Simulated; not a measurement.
## Cs2AgBiBr6 (Fm-3m): bands and screening cutoff converge together

Aim: vary empty bands and screening cutoff apart and together in G0W0 on Cs2AgBiBr6 (Fm-3m).

Method: G0W0 on PBE, plane waves, PAW; PAW set soft_1.

In doubt: one-shot GW on d or f shells is unsure, so the values of those runs are not to be relied on.

### 1. Starting point

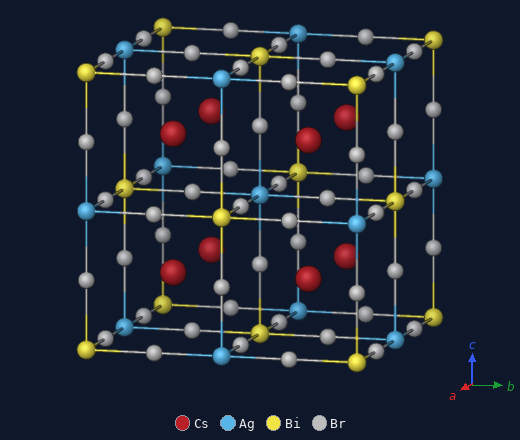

The cell as given, slightly off an axis (caesium red, silver blue, bismuth yellow, bromine light grey). This picture shows the conventional cell, with its axes. Some periodic images of atoms are drawn too.

The cell and positions are those that the Materials Project relaxed with its own functionals (PBE, PBE+U or r2SCAN), kept fixed. Spin-orbit coupling is left out unless a step names it.

### 2. 304 empty bands, screening to 50 eV

G0W0 replaces the xc potential by the self-energy, built once from these orbitals. Only a window of levels is corrected, while the sums run over the empty bands that the input names. This step takes PAW set soft_1 files.

input.yaml reads:

```yaml
crystal:
  lattice:
    - [0.0, 5.744148, 5.744148]
    - [5.744148, 0.0, 5.744148]
    - [5.744148, 5.744148, 0.0]
  atoms:
    - { symbol: Cs, position: [0.75, 0.75, 0.75] }
    - { symbol: Cs, position: [0.25, 0.25, 0.25] }
    - { symbol: Ag, position: [0.5, 0.5, 0.5] }
    - { symbol: Bi, position: [0.0, 0.0, 0.0] }
    - { symbol: Br, position: [0.749194, 0.250806, 0.250806] }
    - { symbol: Br, position: [0.250806, 0.250806, 0.749194] }
    - { symbol: Br, position: [0.250806, 0.749194, 0.749194] }
    - { symbol: Br, position: [0.250806, 0.749194, 0.250806] }
    - { symbol: Br, position: [0.749194, 0.250806, 0.749194] }
    - { symbol: Br, position: [0.749194, 0.749194, 0.250806] }
kpoints:
  mp_grid: { grid: [2, 2, 2] }
hamiltonian:
  xc: pbe
  pseudopotentials: { kind: paw, paw: { folder: soft_1 } }
scf:
  occupations: { method: fixed }
gw:
  n_empty_bands: 304
  ecut_chi: 50
  qp_bands: [v3, c3]
  qp_kpoints: band_edges
  screening: { model: contour_deformation }
```

Launch:

```console
$ dft run input.yaml --threads 4 --pin off --max-ram 138240MiB --backend cuda --events-out ev --progress --plain --runs-dir out --devices 1 --max-vram 26GiB
```

Numbers of over 12 decimals in the logs are rounded to 6 here.

What it wrote:

```text
GPUs: using 1 of 1 available (devices: 1).
Engine: dft, x86_64-unknown-linux-gnu
Pseudopotentials: kind: paw
Pseudopotential: Cs, paw, valence charge 9, recommended cutoff 420 eV (normal), soft_1/Cs.paw
Pseudopotential: Ag, paw, valence charge 19, recommended cutoff 420 eV (normal), soft_1/Ag.paw
Pseudopotential: Bi, paw, valence charge 15, recommended cutoff 420 eV (normal), soft_1/Bi.paw
Pseudopotential: Br, paw, valence charge 7, recommended cutoff 420 eV (normal), soft_1/Br.paw
Functional definition: PBE
  parameter kappa = 0.804
  parameter beta = 0.066725
  exchange = pbe_x(kappa = kappa, mu = beta*pi^2/3)
  correlation = pbe_c(beta = beta)
device memory: the entry about to start is reckoned to put 4.5 GiB on a device that reports 52.3 GiB free (of which the cap on the GPU budget leaves the run 26.0 GiB)
GPU FFT provider: cuFFT
GPU libraries: cuBLAS 13.8.2, cuFFT 12.4.0, cuSOLVER 12.3.4
Crystal: 10 atoms, lattice volume = 379.059 Å³
Basis set: ecut = 420 eV, 7391 PW (Γ)
Bands: 57, of which v1, the nominal top of the filled ones, is band 47 counted from 1 (46 counted from 0)
Symmetry: 48 space group operations
Space group: Fm-3m (ITA 225), of the structure as read, at distance tolerance 7.2e-5 Å
k-points: 3 of 8
Non-local potential: Cs, projectors of the file, l = 0: 3, l = 1: 2, l = 2: 2, l = 3: 2
Non-local potential: Ag, projectors of the file, l = 0: 3, l = 1: 2, l = 2: 2, l = 3: 1
Non-local potential: Bi, projectors of the file, l = 0: 2, l = 1: 2, l = 2: 2, l = 3: 1
Non-local potential: Br, projectors of the file, l = 0: 2, l = 1: 2, l = 2: 2
PAW form: soft (Blöchl's): semilocal exchange-correlation on the pseudo side does not see the compensation charge
PAW one-centre angular grid: Cs, 194 points (default); XC on 64 Gauss nodes
PAW one-centre angular grid: Ag, 590 points (default); XC on 64 Gauss nodes
PAW one-centre angular grid: Bi, 590 points (default); XC on 64 Gauss nodes
PAW one-centre angular grid: Br, 110 points (default); XC on 64 Gauss nodes
Initial density: superposition of atomic densities (chi_scale 0.1, normalization cell, long waves kept (reshape's long-wave potential 0.00 eV rms))
Initial wavefunctions: pseudopotential atomic-orbital guess
GPU buffer pool allocated for 216000 grid points (all kernels)
GPU transforms: local potential and band sums: pruned to the plane-wave sphere, on 54×60×60
Functional: x = pbe(κ = 0.804, μ = 0.219515), c = pbe(β = 0.066725)
SCF iter   1: F=—  HF=-48044.532297 eV  |F-HF|=—  |Δ(HF+E_count)|=         —  Δρ=2.81e-2  dr2=6.00e0  ethr=3.10e-3  ⟨swp⟩=5.0  Hψ=571  notcnv=0  defer=17
preconditioner: auto → Resta (q_TF=auto, 2.163 Å⁻¹)  ε∞=3.7  [insulator: Δε(μ)=1.520 eV  Ē_g=9.863 eV  n_scr=58 (ndim 8)  ℏωp=16.2 eV  f_vac=0.014  ε∞_Penn≈3.7]
SCF iter   2: F=—  HF=-48042.747902 eV  |F-HF|=—  |Δ(HF+E_count)|=    1.78e0  Δρ=1.16e-2  dr2=1.34e0  ethr=3.10e-3  ⟨swp⟩=3.0  Hψ=354  notcnv=0  defer=22
SCF iter   3: F=—  HF=-48042.238423 eV  |F-HF|=—  |Δ(HF+E_count)|=   5.09e-1  Δρ=5.17e-3  dr2=2.81e-1  ethr=1.42e-3  ⟨swp⟩=2.0  Hψ=285  notcnv=0  defer=23
SCF iter   4: F=—  HF=-48042.119058 eV  |F-HF|=—  |Δ(HF+E_count)|=   1.19e-1  Δρ=2.01e-3  dr2=3.12e-2  ethr=2.99e-4  ⟨swp⟩=3.0  Hψ=302  notcnv=0  defer=22
SCF iter   5: F=—  HF=-48042.114168 eV  |F-HF|=—  |Δ(HF+E_count)|=   4.89e-3  Δρ=7.24e-4  dr2=2.22e-3  ethr=3.32e-5  ⟨swp⟩=2.7  Hψ=306  notcnv=0  defer=22
SCF iter   6: F=—  HF=-48042.114570 eV  |F-HF|=—  |Δ(HF+E_count)|=   4.02e-4  Δρ=1.14e-4  dr2=6.96e-5  ethr=2.36e-6  ⟨swp⟩=2.0  Hψ=315  notcnv=0  defer=22
SCF iter   7: F=—  HF=-48042.114644 eV  |F-HF|=—  |Δ(HF+E_count)|=   7.46e-5  Δρ=5.09e-5  dr2=1.04e-5  ethr=7.41e-8  ⟨swp⟩=2.0  Hψ=287  notcnv=0  defer=22
SCF iter   8: F=—  HF=-48042.114647 eV  |F-HF|=—  |Δ(HF+E_count)|=   2.99e-6  Δρ=9.52e-6  dr2=4.82e-7  ethr=1.11e-8  ⟨swp⟩=2.0  Hψ=292  notcnv=0  defer=22
SCF iter   9: F=-48042.114648 eV  HF=-48042.114648 eV  |F-HF|=5.94e-9  |Δ(HF+E_count)|=   5.80e-7  Δρ=2.13e-6  dr2=2.33e-8  ethr=1.06e-10  ⟨swp⟩=17.3  Hψ=892  notcnv=0
SCF 1 converged in 9 iterations: F = -48042.114648 eV  dr2 = 2.33e-8
[...]
device memory: the entry about to start is reckoned to put 5.6 GiB (of the 5.7 GiB reckoned in all, the device holds 0.1 GiB already) on a device that reports 52.2 GiB free (of which the cap on the GPU budget leaves the run 25.9 GiB)
NSCF: frozen V_eff on 3 k-points
[...]
device memory: the entry about to start is reckoned to put 5.0 GiB on a device that reports 52.3 GiB free (of which the cap on the GPU budget leaves the run 26.0 GiB)
NSCF: frozen V_eff on 3 k-points
G₀W₀ screening: q 1/3
[... further progress lines ...]
device memory: the entry about to start is reckoned to put 1.4 GiB on a device that reports 52.2 GiB free (of which the cap on the GPU budget leaves the run 26.0 GiB)
NSCF: frozen V_eff on 1 k-points
device memory: the entry about to start is reckoned to put 1.4 GiB on a device that reports 52.2 GiB free (of which the cap on the GPU budget leaves the run 26.0 GiB)
NSCF: frozen V_eff on 1 k-points
SCF converged after 9 iterations
Free energy (F): -48042.114648 eV
Harris-Foulkes:  -48042.114648 eV  (|F-HF|=5.94e-9)
Internal energy: -48042.114648 eV  (E = F + TS)
E sigma→0 (E₀):  -48042.114648 eV
Fermi energy:    3.590328 eV
--- Per-component energies (eV) ---
  E_band       = -852.361267
  E_kinetic    = 1795.321902
  E_local      = -8058.077911  (includes V_loc(G=0)·N_el)
  E_nonlocal   = 797.273124
  E_hartree    = 3355.691507
  E_xc         = -1850.907399
  E_vxc        = -1259.749714  (∫ρ·V_xc dr)
  E_paw        = -38620.703669  (= ΣΔE_a)
  E_vpaw       = -838.499854  (= ΣTr[D̂ρ^β])
  E_aug_tail   = 0.000597  (compensation charges beyond the density's cutoff)
  E_ewald      = -5460.712800
  E_smearing   = -0.000000  (= −TS)
  E_closure    = 0.000000  (closes the sum)
  Σ components = -48042.114648   (vs F -48042.114648, Δ=0.00e0)
--- Band table (eV) ---
  k-point 0: bands = [... 43 lower, 2.6154, 2.6154, 3.0315, 3.0315, 5.9258, 5.9258, 5.9258, 7.2895, ... 6 higher]
  k-point 1: bands = [... 43 lower, 2.3447, 2.3487, 2.5426, 2.5426, 4.9033, 7.1273, 7.1273, 8.6309, ... 6 higher]
  k-point 2: bands = [... 43 lower, 2.2819, 2.6014, 3.0268, 3.5903, 6.3527, 6.3527, 6.6682, 7.8291, ... 6 higher]
--- G₀W₀: contour deformation, 7 samples at zero and on the imaginary axis and 1 off it, 8 q-points, 304 empty bands' worth ---
  eigenvalues of the whole cell's RPA ε∞ on this k-mesh (on a slab, of 1 + 4πα/V) = 5.5835, 5.5835, 5.5835; static W/v taken at q = 0 is 0.179099
  bands read: the sum over 351 bands ends inside a degenerate multiplet in 2 slots, whose members it reads at an even weight; the widest, k=0: bands 351 to 353 (counted from 1) at 1/3 each
  gw.qp_kpoints: band_edges: 3 of 3 stored k-points solved, in 1 pass; an edge of the gap read off the rows below is read off those points alone
    ik  band        ε_KS         Σx   Σc(E_QP)       V_xc       Z   E_QP_lin       E_QP  E_QP is
     0    45      2.6154   -19.7616     3.1600   -15.9032  0.7405     1.9023     1.9169  root
     0    46      3.0315   -26.1968     3.5657   -22.2084  0.7399     2.6043     2.6089  root
     0    47      3.0315   -26.1968     3.5657   -22.2084  0.7399     2.6043     2.6089  root
     0    48      5.9258    -9.4843    -3.1042   -13.2598  0.7727     6.6077     6.5970  root
     0    49      5.9258    -9.4843    -3.1042   -13.2598  0.7727     6.6077     6.5970  root
     0    50      5.9258    -9.4843    -3.1042   -13.2598  0.7727     6.6077     6.5970  root
     1    45      2.3487   -18.6836     2.2705   -16.0072  0.7493     1.9385     1.9428  root
     1    46      2.5426   -22.4643     3.4433   -18.4236  0.7341     1.9346     1.9453  root
     1    47      2.5426   -22.4643     3.4433   -18.4236  0.7341     1.9346     1.9453  root
     1    48      4.9033    -9.5760    -3.1264   -13.3582  0.7780     5.5677     5.5591  root
     1    49      7.1273   -12.3613    -3.0439   -16.2657  0.7256     7.9405     7.9878  root
     1    50      7.1273   -12.3613    -3.0439   -16.2657  0.7256     7.9405     7.9878  root
     2    45      2.6014   -19.7100     3.1533   -15.8566  0.7404     1.8865     1.9012  root
     2    46      3.0268   -26.2044     3.5704   -22.2097  0.7396     2.5978     2.6025  root
     2    47      3.5903   -24.2256     2.8087   -21.1345  0.7537     3.3062     3.3079  root
     2    48      6.3527   -10.3402    -3.1544   -14.2409  0.7629     7.1150     7.0989  root
     2    49      6.3527   -10.3402    -3.1544   -14.2409  0.7629     7.1150     7.0989  root
     2    50      6.6682   -10.8326    -3.2285   -14.8577  0.7546     7.4871     7.4648  root
```

The job ended after 12 s (1 × NVIDIA H100 80GB HBM3 (shared by 3 runs) with 4 threads of AMD EPYC 7R13 (Zen 3), shared host; peak memory 1.4 GiB; 9.9 s of CPU time).

In the SCF lines HF is the Harris–Foulkes energy and dr2 the Hartree energy of the density residual, in eV; the loop may stop once dr2 is under the threshold and the program's other checks hold. Hψ counts applications of the Hamiltonian.

This step gave:

| Item | Value |
| --- | --- |
| bands summed | 351 |
| RPA ε∞ on this mesh (eigenvalues) | 5.583, 5.583, 5.583 |
| plane waves in the screening matrix | 307 |
| q-points in the mesh | 8 |
| G0W0 gap on the mesh | 2.251 eV |
| k of the valence top | 0, -0.5, -0.5 |
| k of the conduction bottom | 0, 0, -0.5 |
| starting gap on the mesh | 1.313 eV |
| Z at the valence top | 0.7537 |
| Z at the conduction bottom | 0.7780 |
| least direct G0W0 gap on the computed points | 3.614 eV |

The gap on the mesh goes from 1.31 eV to 2.25 eV, a correction of +0.94 eV. Between the two edge states, bare exchange in place of the xc potential would open the gap by 6.87 eV, and correlation takes back 5.94 eV.

### 3. 1581 empty bands, screening to 50 eV

input.yaml: that of step 2 with these lines changed.

```diff
@@ -24,3 +24,3 @@
 gw:
-  n_empty_bands: 304
+  n_empty_bands: 1581
   ecut_chi: 50
```

What it wrote:

```text
GPUs: using 1 of 1 available (devices: 1).
[...]
GPU FFT provider: cuFFT
GPU libraries: cuBLAS 13.8.2, cuFFT 12.4.0, cuSOLVER 12.3.4
Crystal: 10 atoms, lattice volume = 379.059 Å³
Basis set: ecut = 420 eV, 7391 PW (Γ)
Bands: 57, of which v1, the nominal top of the filled ones, is band 47 counted from 1 (46 counted from 0)
[... 1 set-up line as in the run before ...]
[...]
k-points: 3 of 8
[...]
2    45      2.6014   -19.7100     3.0100   -15.8566  0.7399     1.7359     1.7580  root
     2    46      3.0268   -26.2044     3.3455   -22.2097  0.7394     2.3659     2.3776  root
     2    47      3.5903   -24.2256     2.5758   -21.1345  0.7532     3.0689     3.0750  root
     2    48      6.3527   -10.3402    -3.3897   -14.2409  0.7623     6.8705     6.8635  root
     2    49      6.3527   -10.3402    -3.3897   -14.2409  0.7623     6.8705     6.8635  root
     2    50      6.6682   -10.8326    -3.4677   -14.8577  0.7539     7.2357     7.2256  root
[key lines of the parts left out:]
SCF converged after 9 iterations
Free energy (F): -48042.114648 eV
Fermi energy:    3.590328 eV
```

Elapsed: 17 s, on 1 × NVIDIA H100 80GB HBM3 (shared by 3 runs) with 4 threads; peak memory 2.6 GiB.

This step gave:

| Item | Value |
| --- | --- |
| bands summed | 1628 |
| RPA ε∞ on this mesh (eigenvalues) | 5.589, 5.589, 5.589 |
| plane waves in the screening matrix | 307 |
| G0W0 gap on the mesh | 2.247 eV |
| k of the valence top | 0, -0.5, -0.5 |
| k of the conduction bottom | 0, 0, -0.5 |
| starting gap on the mesh | 1.313 eV |
| least direct G0W0 gap on the computed points | 3.550 eV |

Against the run with 2×2×2 mesh, 304 empty bands, screening to 50 eV, PAW set soft_1 files, the gap moves by −0.004 eV.

### 4. 860 empty bands, screening to 100 eV

Another rung: the empty bands reach about as high as the screening cutoff, so the two stay in balance.

input.yaml: that of step 3 with these lines changed.

```diff
@@ -24,4 +24,4 @@
 gw:
-  n_empty_bands: 1581
-  ecut_chi: 50
+  n_empty_bands: 860
+  ecut_chi: 100
   qp_bands: [v3, c3]
```

What it wrote:

```text
GPUs: using 1 of 1 available (devices: 1).
[...]
GPU FFT provider: cuFFT
GPU libraries: cuBLAS 13.8.2, cuFFT 12.4.0, cuSOLVER 12.3.4
Crystal: 10 atoms, lattice volume = 379.059 Å³
Basis set: ecut = 420 eV, 7391 PW (Γ)
Bands: 57, of which v1, the nominal top of the filled ones, is band 47 counted from 1 (46 counted from 0)
[... 1 set-up line as in the run before ...]
[...]
k-points: 3 of 8
[...]
1    46      2.5426   -22.4643     3.1445   -18.4236  0.7286     1.6218     1.6464  root
[...]
2    47      3.5903   -24.2256     2.4695   -21.1345  0.7469     2.9597     2.9687  root
     2    48      6.3527   -10.3402    -3.4719   -14.2409  0.7599     6.7861     6.7814  root
     2    49      6.3527   -10.3402    -3.4719   -14.2409  0.7599     6.7861     6.7814  root
     2    50      6.6682   -10.8326    -3.5625   -14.8577  0.7514     7.1374     7.1308  root
[key lines of the parts left out:]
SCF converged after 9 iterations
Free energy (F): -48042.114648 eV
Fermi energy:    3.590328 eV
```

The job ended after 24 s (1 × NVIDIA H100 80GB HBM3 (shared by 3 runs) with 4 threads; peak memory 2 GiB).

The G0W0 gap on the mesh is 2.297 eV.

### 5. 304 empty bands, screening to 150 eV

input.yaml: that of step 4 with these lines changed.

```diff
@@ -24,4 +24,4 @@
 gw:
-  n_empty_bands: 860
-  ecut_chi: 100
+  n_empty_bands: 304
+  ecut_chi: 150
   qp_bands: [v3, c3]
```

What it wrote:

```text
GPUs: using 1 of 1 available (devices: 1).
[...]
GPU FFT provider: cuFFT
GPU libraries: cuBLAS 13.8.2, cuFFT 12.4.0, cuSOLVER 12.3.4
Crystal: 10 atoms, lattice volume = 379.059 Å³
Basis set: ecut = 420 eV, 7391 PW (Γ)
Bands: 57, of which v1, the nominal top of the filled ones, is band 47 counted from 1 (46 counted from 0)
[... 1 set-up line as in the run before ...]
[...]
k-points: 3 of 8
[...]
1    46      2.5426   -22.4643     3.4449   -18.4236  0.7292     1.9365     1.9469  root
[...]
2    47      3.5903   -24.2256     2.8295   -21.1345  0.7473     3.3272     3.3287  root
     2    48      6.3527   -10.3402    -3.1554   -14.2409  0.7611     7.1137     7.0979  root
     2    49      6.3527   -10.3402    -3.1554   -14.2409  0.7611     7.1137     7.0979  root
     2    50      6.6682   -10.8326    -3.2382   -14.8577  0.7526     7.4763     7.4551  root
[key lines of the parts left out:]
SCF converged after 9 iterations
Free energy (F): -48042.114648 eV
Fermi energy:    3.590328 eV
```

Elapsed: 16 s, on 1 × NVIDIA H100 80GB HBM3 (shared by 3 runs) with 4 threads; peak memory 2.4 GiB; 23 s of CPU time.

The G0W0 gap on the mesh is 2.251 eV.

### 6. 1581 empty bands, screening to 150 eV

input.yaml: that of step 5 with these lines changed.

```diff
@@ -24,3 +24,3 @@
 gw:
-  n_empty_bands: 304
+  n_empty_bands: 1581
   ecut_chi: 150
```

What it wrote:

```text
GPUs: using 1 of 1 available (devices: 1).
[...]
GPU FFT provider: cuFFT
GPU libraries: cuBLAS 13.8.2, cuFFT 12.4.0, cuSOLVER 12.3.4
Crystal: 10 atoms, lattice volume = 379.059 Å³
Basis set: ecut = 420 eV, 7391 PW (Γ)
Bands: 57, of which v1, the nominal top of the filled ones, is band 47 counted from 1 (46 counted from 0)
[... 1 set-up line as in the run before ...]
[...]
k-points: 3 of 8
[...]
2    45      2.6014   -19.7100     2.6709   -15.8566  0.7342     1.3717     1.4188  root
     2    46      3.0268   -26.2044     3.1322   -22.2097  0.7313     2.1426     2.1643  root
     2    47      3.5903   -24.2256     2.2932   -21.1345  0.7452     2.7769     2.7924  root
     2    48      6.3527   -10.3402    -3.6059   -14.2409  0.7591     6.6496     6.6474  root
     2    49      6.3527   -10.3402    -3.6059   -14.2409  0.7591     6.6496     6.6474  root
     2    50      6.6682   -10.8326    -3.7059   -14.8577  0.7505     6.9903     6.9874  root
[key lines of the parts left out:]
SCF converged after 9 iterations
Free energy (F): -48042.114648 eV
Fermi energy:    3.590328 eV
```

Wall time 48 s (1 × NVIDIA H100 80GB HBM3 (shared by 3 runs) with 4 threads); peak memory 3.1 GiB; 69 s of CPU time.

The G0W0 gap on the mesh is 2.360 eV.

### 7. The grid

Start PBE, 2×2×2 mesh. Times are wall times on 1 × NVIDIA H100 80GB HBM3 (shared by 3 runs) with 4 threads of AMD EPYC 7R13 (Zen 3), shared host, good to a factor of about two.

| cutoff (eV) | plane waves at q = 0 | bands summed | gap (eV) | Σc valence (eV) | Σc conduction (eV) | time |
| --- | --- | --- | --- | --- | --- | --- |
| 50 | 307 | 351 | 2.251 | 2.81 | -3.13 | 12 s |
| 50 | 307 | 1628 | 2.247 | 2.58 | -3.36 | 17 s |
| 100 | 869 | 907 | 2.297 | 2.47 | -3.42 | 24 s |
| 150 | 1591 | 351 | 2.251 | 2.83 | -3.11 | 16 s |
| 150 | 1591 | 1628 | 2.360 | 2.29 | -3.53 | 48 s |

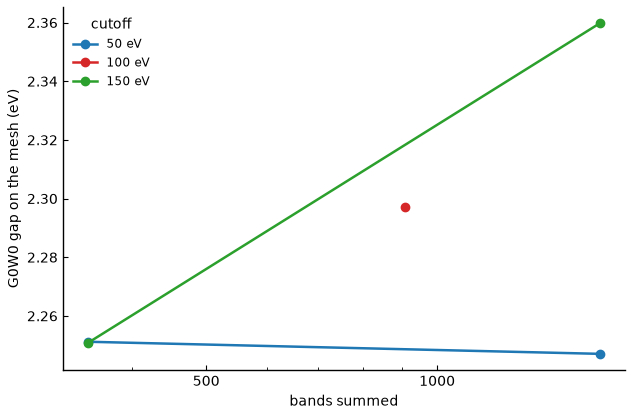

The gap against bands, one line for each screening cutoff.

### 8. Outcome

| Quantity | Value |
| --- | --- |
| 351 bands, 50 eV | 2.251 eV |
| 1628 bands, 50 eV | 2.247 eV |
| 907 bands, 100 eV | 2.297 eV |
| 351 bands, 150 eV | 2.251 eV |
| 1628 bands, 150 eV | 2.360 eV |
| estimated limit along the diagonal | 2.44 eV |
| mesh and start | 2×2×2, PBE |

In words: At 50 eV, going from 351 to 1628 bands moves the gap by −0.004 eV. At 150 eV, going from 351 to 1628 bands moves the gap by +0.11 eV. At 351 bands, raising the cutoff from 50 to 150 eV moves it by −0.0003 eV. At 1628 bands, raising the cutoff from 50 to 150 eV moves it by +0.11 eV. Along the diagonal, where both rise together, the two highest rungs point to 2.44 eV. Gaps are over the mesh's points; an edge off the mesh would be missed. A low cutoff hides what high bands add, so a band series at one cutoff can look settled before the gap is. The 2×2×2 mesh is coarse for this cell (its supercell is 16 Å along the shortest edge). The RPA ε∞ on it, from the PBE start, is 5.52; such meshes misread the long-range screening, most where the gap is narrow. Where an edge is built on 6p states of lead, bismuth or thallium, scalar-relativistic gaps usually stand too wide, by a few tenths to over one eV. A d shell, filled or nearly so, lies near the gap. One-shot GW converges very slowly in bands there, not always from below, and on a semilocal start the gap tends to come out low; starts rich in exact exchange can overshoot instead. The many-body steps are scalar-relativistic: spin-orbit coupling is not in them.

[Paths, hosts, dates, memory and timing lines, banners, echoed tables and standing remarks are left out of the program output.]

[Logs are printed without paths, hosts, clocks, repeated set-up lines and the standing remarks that a program may print on its own settings, such as how far it seeks lower states.]

[Runs of the session that timed out or met a known fault of the program may be left out.]

[Cells called generated may have been cut or substituted from an entry of the Crystallography Open Database or the Materials Project.]

[Hosts, paths, dates, database ids (printed as entryN), source tags and the programs' standing remarks are cut or masked in the printed files.]
